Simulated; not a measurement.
**Run report: KCaF3, phonon calculation**

The run: phonon calculation of KCaF3 (Pm-3m, 5 atoms in the cell). Method and program: DFT r2SCAN, scalar-relativistic, plane waves, PAW, no spin polarisation.

The structure derives from a Materials Project entry. It belongs to a series of runs on one base structure; here: dielectric tensors at the zone centre, without U. Figures and captions count atoms from 1; the log counts them from 0 in places.

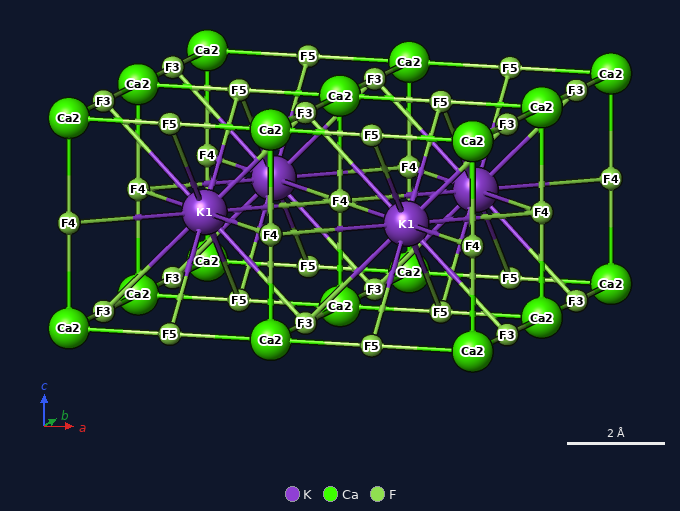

*The structure (ball-and-stick view of the cell of the calculation, repeated 2 × 2 × 1, seen slightly off an axis; atoms are numbered from 1 in the order of the input).*

**The input**
```yaml
crystal:
  lattice:
    - [4.4159551483, 0.0, 0.0]
    - [0.0, 4.4159551483, 0.0]
    - [0.0, 0.0, 4.4159551483]
  atoms:
    - { symbol: K, position: [0.5, 0.5, 0.5] }
    - { symbol: Ca, position: [0.0, 0.0, 0.0] }
    - { symbol: F, position: [0.0, 0.5, 0.0] }
    - { symbol: F, position: [0.0, 0.0, 0.5] }
    - { symbol: F, position: [0.5, 0.0, 0.0] }
basis:
  ecutwfc: 500
kpoints:
  mp_grid: { grid: [4, 4, 4] }
hamiltonian:
  xc: r2scan
scf:
  occupations: { method: fixed }
output: {}
phonons:
  method: dfpt
  dielectric: true
  rigid_motions: translations
```

Launch command:
```bash
dft run input.yaml --threads 8 --pin off --max-ram 14336MiB --backend cpu --events-out ev --progress --plain --runs-dir out
```

**Log**
```
Engine: dft, aarch64-unknown-linux-gnu
Pseudopotentials: kind: paw
Pseudopotential: K, paw, valence charge 9, recommended cutoff 500 eV (meta_gga), K.paw
Pseudopotential: Ca, paw, valence charge 10, recommended cutoff 500 eV (meta_gga), Ca.paw
Pseudopotential: F, paw, valence charge 7, recommended cutoff 500 eV (meta_gga), F.paw
Functional definition: r2SCAN
  parameter k0 = 0.174
  parameter k1 = 0.065
  parameter a1 = 4.9479
  exchange = r2scan_x(k0 = k0, k1 = k1, a1 = a1)
  correlation = r2scan_c
Crystal: 5 atoms, lattice volume = 86.114 Å³
Basis set: ecut = 500 eV, 2109 PW (Γ), exchange–correlation on 324×324×324 points (729 copies of the dense FFT grid, shifted against one another)
Bands: 25, of which v1, the nominal top of the filled ones, is band 20 counted from 1 (19 counted from 0)
Symmetry: 48 space group operations
k-points: 30 of 64 (irreducible under 2 space group operations, time reversal used)
Non-local potential: K, projectors of the file, l = 0: 3, l = 1: 2, l = 2: 2
Non-local potential: Ca, projectors of the file, l = 0: 3, l = 1: 2, l = 2: 2
Non-local potential: F, projectors of the file, l = 0: 2, l = 1: 2, l = 2: 1
PAW form: soft (Blöchl's): semilocal exchange-correlation on the pseudo side does not see the compensation charge
PAW frozen core: K, regenerated for the run's functional (the file was generated under x = pbe(κ = 0.804, μ = 0.2195149727645171), c = pbe(β = 0.06672455060314922))
PAW frozen core: Ca, regenerated for the run's functional (the file was generated under x = pbe(κ = 0.804, μ = 0.2195149727645171), c = pbe(β = 0.06672455060314922))
PAW frozen core: F, regenerated for the run's functional (the file was generated under x = pbe(κ = 0.804, μ = 0.2195149727645171), c = pbe(β = 0.06672455060314922))
PAW one-centre angular grid: K, 302 points (default); XC on 160 Gauss nodes
PAW one-centre angular grid: Ca, 302 points (default); XC on 160 Gauss nodes
PAW one-centre angular grid: F, 302 points (default); XC on 160 Gauss nodes
Initial density: superposition of atomic densities (neutral atoms: chi_scale 0, normalization atom), corrected by the library's trained network
Initial wavefunctions: pseudopotential atomic-orbital guess
Functional: x = r2scan, c = r2scan; τ floored in thin density (d = 2e-4 eV/Å³)
SCF iter   1: F=—  HF=-5803.039762 eV  |F-HF|=—  |Δ(HF+E_count)|=         —  Δρ=8.06e-3  dr2=5.36e-2  dr2_τ=9.66e-2  ethr=1.77e-3  ⟨swp⟩=5.4  Hψ=3066  notcnv=0  defer=77
preconditioner: auto → Resta (q_TF=auto, 2.401 Å⁻¹)  ε∞=2.6  [insulator: Δε(μ)=7.436 eV  Ē_g=18.775 eV  n_scr=18 (ndim 8)  ℏωp=24.0 eV  f_vac=0.100  ε∞_Penn≈2.6]
SCF iter   2: F=—  HF=-5803.161341 eV  |F-HF|=—  |Δ(HF+E_count)|=   1.22e-1  Δρ=3.68e-3  dr2=4.70e-3  dr2_τ=1.18e-3  ethr=1.34e-4  ⟨swp⟩=2.9  Hψ=1694  notcnv=0  defer=62
SCF iter   3: F=—  HF=-5803.160701 eV  |F-HF|=—  |Δ(HF+E_count)|=   6.39e-4  Δρ=1.40e-3  dr2=1.09e-3  dr2_τ=1.27e-4  ethr=1.18e-5  ⟨swp⟩=3.5  Hψ=1409  notcnv=0  defer=82
SCF iter   4: F=—  HF=-5803.160400 eV  |F-HF|=—  |Δ(HF+E_count)|=   3.01e-4  Δρ=2.68e-4  dr2=3.19e-5  dr2_τ=6.50e-6  ethr=2.71e-6  ⟨swp⟩=2.2  Hψ=1260  notcnv=0  defer=81
SCF iter   5: F=—  HF=-5803.160406 eV  |F-HF|=—  |Δ(HF+E_count)|=   5.47e-6  Δρ=3.30e-5  dr2=1.16e-6  dr2_τ=1.57e-7  ethr=7.97e-8  ⟨swp⟩=3.0  Hψ=1460  notcnv=0  defer=69
SCF iter   6: F=—  HF=-5803.160409 eV  |F-HF|=—  |Δ(HF+E_count)|=   2.60e-6  Δρ=1.13e-5  dr2=9.91e-8  dr2_τ=1.66e-8  ethr=2.90e-9  ⟨swp⟩=2.0  Hψ=1300  notcnv=0  defer=36
SCF iter   7: F=—  HF=-5803.160409 eV  |F-HF|=—  |Δ(HF+E_count)|=   3.93e-8  Δρ=2.98e-6  dr2=7.83e-9  dr2_τ=4.82e-10  ethr=2.48e-10  ⟨swp⟩=3.0  Hψ=1428  notcnv=0  defer=36
SCF iter   8: F=-5803.160409 eV  HF=-5803.160409 eV  |F-HF|=2.00e-11  |Δ(HF+E_count)|=   2.75e-9  Δρ=2.09e-7  dr2=3.02e-11  dr2_τ=5.09e-12  ethr=1.00e-12  ⟨swp⟩=11.6  Hψ=6129  notcnv=0
SCF 1 converged in 8 iterations: F = -5803.160409 eV  dr2 = 3.02e-11
  greatest PAW one-centre occupation: 0.995 electrons in one spin orbital (limit 2), on the Ca atom at site 1 (counted from 0), in its partial waves of l = 0
DFPT response loops at Γ: preconditioner auto → none (the input reference at scf.mixing.eps_inf says where Resta's filter doesn't serve); β = 0.50; Broyden in place of MSR1
── the response to a field inside a basis, on 4×4×4 k-points: an SCF that follows is theirs, and a resumed run solves both again ──
Bands: 21, of which v1, the nominal top of the filled ones, is band 20 counted from 1 (19 counted from 0)
k-points: 4 of 64
Initial density: handed on by an earlier stage of this run
Initial wavefunctions: pseudopotential atomic-orbital guess (no wavefunctions were taken with the density)
Eigensolver: Dense (4 Hₖ)
SCF iter   1: F=—  HF=-5803.151145 eV  |F-HF|=—  |Δ(HF+E_count)|=         —  Δρ=2.23e-4  dr2=9.02e-6  dr2_τ=1.72e-5  ethr=1.00e-1
preconditioner: auto → Resta (q_TF=auto, 2.401 Å⁻¹)  ε∞=2.9  [insulator: Δε(μ)=7.802 eV  Ē_g=17.569 eV  n_scr=18 (ndim 8)  ℏωp=24.0 eV  f_vac=0.107  ε∞_Penn≈2.9]
SCF iter   2: F=—  HF=-5803.151157 eV  |F-HF|=—  |Δ(HF+E_count)|=   1.19e-5  Δρ=1.10e-4  dr2=1.32e-6  dr2_τ=2.59e-6  ethr=2.26e-8
SCF iter   3: F=—  HF=-5803.151162 eV  |F-HF|=—  |Δ(HF+E_count)|=   5.27e-6  Δρ=4.56e-5  dr2=3.26e-7  dr2_τ=4.23e-7  ethr=3.31e-9
SCF iter   4: F=-5803.151163 eV  HF=-5803.151163 eV  |F-HF|=2.78e-9  |Δ(HF+E_count)|=   1.25e-6  Δρ=4.32e-6  dr2=7.93e-9  dr2_τ=1.57e-9  ethr=8.15e-10
SCF 1 converged in 4 iterations: F = -5803.151163 eV  dr2 = 7.93e-9
DFPT response loops at Γ: mixed as the last ones told, above
SCF converged after 8 iterations
Free energy (F): -5803.160409 eV
Harris-Foulkes:  -5803.160409 eV  (|F-HF|=2.00e-11)
Internal energy: -5803.160409 eV  (E = F + TS)
E sigma→0 (E₀):  -5803.160409 eV
Fermi energy:    0.901531 eV
--- Per-component energies (eV) ---
  E_band       = -387.452902
  E_kinetic    = 1160.091519
  E_local      = -3193.358709  (includes V_loc(G=0)·N_el)
  E_nonlocal   = 293.832901
  E_hartree    = 1165.445525
  E_xc         = -511.474433
  E_vxc        = -734.160177  (∫ρ·V_xc dr)
  E_paw        = -2260.602944  (= ΣΔE_a)
  E_vpaw       = -294.327385  (= ΣTr[D̂ρ^β])
  E_aug_tail   = 0.003104  (compensation charges beyond the density's cutoff)
  E_vtau       = 49.575002  (kinetic-family band-sum trace: ∫τ·v_τ [+ j·A + Jᵃ·Aᵃ] dr)
  E_ewald      = -2456.586348
  E_core_change = -0.511025  (= ΣΔE_core)
  E_smearing   = -0.000000  (= −TS)
  E_closure    = -0.000000  (closes the sum)
  Σ components = -5803.160409   (vs F -5803.160409, Δ=0.00e0)
--- Band table (eV; the first three rows and the last of 30) ---
  k-point 0: bands = ["-35.5317", "-26.5833", "-19.4652", "-19.3674", "-19.3674", "-15.8350", "-15.8350", "-15.8350", "-9.2719", "-9.2719", "-9.2719", "0.0414", "0.0414", "0.0414", "0.4934", "0.4934", "0.4934", "0.7610", "0.7610", "0.7610", "8.0417", "10.7654", "10.7654", "10.7654", "10.8615"]
  k-point 1: bands = ["-35.5284", "-26.5813", "-19.6238", "-19.4315", "-19.3662", "-15.8320", "-15.8320", "-15.4640", "-9.2826", "-9.2674", "-9.2674", "-0.1833", "0.0685", "0.0685", "0.3134", "0.4005", "0.4005", "0.4291", "0.7202", "0.7202", "8.8156", "10.9439", "11.1524", "11.1533", "11.1533"]
  k-point 2: bands = ["-35.5250", "-26.5792", "-19.8075", "-19.4405", "-19.3649", "-15.8289", "-15.8289", "-15.1157", "-9.2934", "-9.2628", "-9.2628", "-0.5571", "0.0578", "0.1400", "0.1400", "0.2549", "0.2549", "0.3666", "0.6905", "0.6905", "10.1437", "10.8493", "11.1672", "11.6448", "11.6448"]
  k-point 29: bands = ["-35.5118", "-26.5723", "-19.8038", "-19.8038", "-19.8038", "-15.1082", "-15.1082", "-15.1082", "-9.3342", "-9.3342", "-9.3342", "-0.7852", "-0.4203", "-0.4203", "-0.4141", "-0.4141", "-0.4141", "0.9015", "0.9015", "0.9015", "11.6369", "11.6369", "11.6369", "12.0626", "12.0626"]
--- Phonons (Γ-DFPT): 4 representative perturbations + reference, on 30 of 64 k-points (Σ response iterations 24) ---
  k mesh reduced under 2 symmetry operations, with k and −k counted as one. Each operation leaves every solved perturbation unchanged. A smaller set is not considered because the functional reads the kinetic-energy density
  ASR residual: 2.500e-4 → 0.000e0 eV/Å²; symmetrization residual: 4.016e-6 eV/Å²
  ASR residual per site (eV/Å²): 3.18e-5 1.19e-4 2.50e-4 2.50e-4 2.50e-4
  Γ frequencies (cm⁻¹): -37.96 -37.96 -37.96 0.00 0.00 0.00 60.02 60.02 60.02 182.80 182.80 182.80 441.03 441.03 441.03
  ε∞ (high-frequency dielectric tensor):
        1.981175     0.000000     0.000000
        0.000000     1.981175     0.000000
        0.000000     0.000000     1.981175
  softest optical mode at Γ: -37.96 cm⁻¹; the repairs (sum rule, projections) moved no ω² at Γ by more than (2.11 cm⁻¹)²
  Born effective charges Z* (e; rows j = field, columns β = displacement):
    site 0:
         1.16659    0.00000   -0.00000
         0.00000    1.16659    0.00000
        -0.00000    0.00000    1.16659
    site 1:
         2.29998    0.00000   -0.00000
         0.00000    2.29998    0.00000
         0.00000    0.00000    2.29998
    site 2:
        -0.91394   -0.00000   -0.00000
         0.00000   -1.63870    0.00000
         0.00000    0.00000   -0.91394
    site 3:
        -0.91394   -0.00000    0.00000
        -0.00000   -0.91394    0.00000
         0.00000    0.00000   -1.63870
    site 4:
        -1.63870    0.00000    0.00000
         0.00000   -0.91394    0.00000
        -0.00000    0.00000   -0.91394
  Z* charge neutrality: 2.181e-3 e pre-enforcement
  solved inside a basis spanned on kpoints, on 4×4×4 k-points, its susceptibility summed on 8×8×8: ε∞ is read to err by 3.6e-3, Z* by 1.1e-2 e (field_mesh: kpoints solves on kpoints); Z* is corrected for what the basis lacks
  optical modes at Γ without the LO–TO term, one row a degenerate level:
      ω (cm⁻¹)  modes    IR ((D/Å)²/amu)
        -37.96      3             7.4265
         60.02      3             0.0000
        182.80      3             3.4628
        441.03      3            16.5241
  optical modes at Γ + LO–TO along q̂ = [1.0000, 0.0000, 0.0000]:
      ω (cm⁻¹)  modes    IR ((D/Å)²/amu)
        -37.96      2             4.9510
         60.02      3             0.0000
        115.37      1             0.4444
        182.80      2             2.3086
        223.45      1             1.1774
        441.03      2            11.0160
        526.76      1             7.5160
  optical modes at Γ + LO–TO along q̂ = [0.0000, 1.0000, 0.0000]:
      ω (cm⁻¹)  modes    IR ((D/Å)²/amu)
        -37.96      2             4.9510
         60.02      3             0.0000
        115.37      1             0.4444
        182.80      2             2.3086
        223.45      1             1.1774
        441.03      2            11.0160
        526.76      1             7.5160
  optical modes at Γ + LO–TO along q̂ = [0.0000, 0.0000, 1.0000]:
      ω (cm⁻¹)  modes    IR ((D/Å)²/amu)
        -37.96      2             4.9510
         60.02      3             0.0000
        115.37      1             0.4444
        182.80      2             2.3086
        223.45      1             1.1774
        441.03      2            11.0160
        526.76      1             7.5160
```

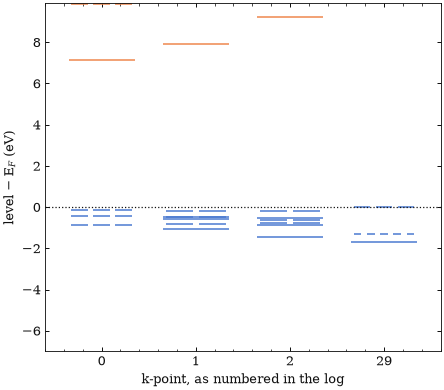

*Kohn–Sham levels near the Fermi level (dotted) at the few k-points that the log prints; levels within 0.02 eV of each other stand side by side.*

Among these points the highest filled and lowest empty levels are 7.14 eV apart, which is the gap on the mesh.

**Results in brief**

- outcome: converged
- space group (tolerance 0.01 Å): Pm-3m (221)
- electrons treated: 40
- free energy: −5803.1604 eV
- Fermi energy: 0.902 eV
- gap on the k-point mesh: 7.14 eV
- ε∞ (xx, yy, zz): 1.98, 1.98, 1.98
- hardware: 8 threads of Arm Neoverse V1, 24 GiB of memory available, shared host
- wall time: 71 s (CPU time 8.7 min)
- peak memory: 7.3 GiB
